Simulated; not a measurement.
# The band structure of AlGaN₂ by LDA and r²SCAN

AlGaN₂ in the trigonal space group P3m1, a = 3.119 Å and c = 5.053 Å. The same cell and path were run with LDA and r²SCAN. Each set has its zero at its own valence-band top.

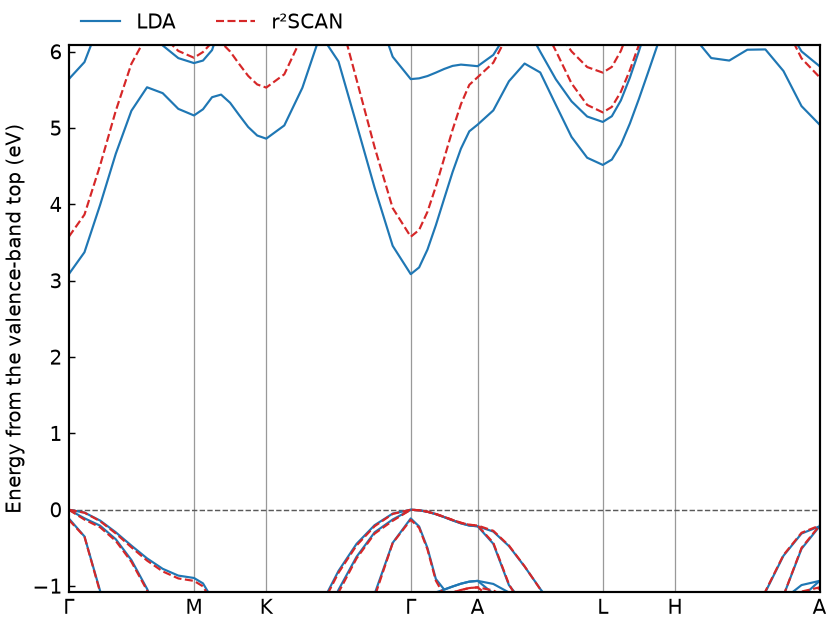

| functional | gap on the path (eV) | smallest vertical gap (eV) | valence top | conduction bottom |
| --- | --- | --- | --- | --- |
| LDA | 3.09 | 3.09 | Γ | Γ |
| r²SCAN | 3.58 | 3.58 | Γ | Γ |

r²SCAN gives the widest gap on this path, 3.58 eV, and LDA the narrowest, 3.09 eV: 0.49 eV apart. Both band edges stay at the same points. The run says nothing on whether this crystal structure is the stable one.

Unless a measurement is named, the values are calculated.

Measured cost of the runs behind these results (AlGaN2, 4 atoms, k-mesh 9×9×6), all on 2 threads of Arm Neoverse V2, shared host:

| run | level | cutoff | dense mesh | wall time |
| --- | --- | --- | --- | --- |
| cell relaxation | LDA | 420 eV | – | 6.8 s |
| SCF, dense-mesh levels and bands, from a saved state | LDA | 420 eV | 18×18×10 | 13 s |
| SCF | r2SCAN | 500 eV | – | 5.5 s |
| SCF, dense-mesh levels and bands, from a saved state | r2SCAN | 500 eV | 18×18×10 | 21 s |
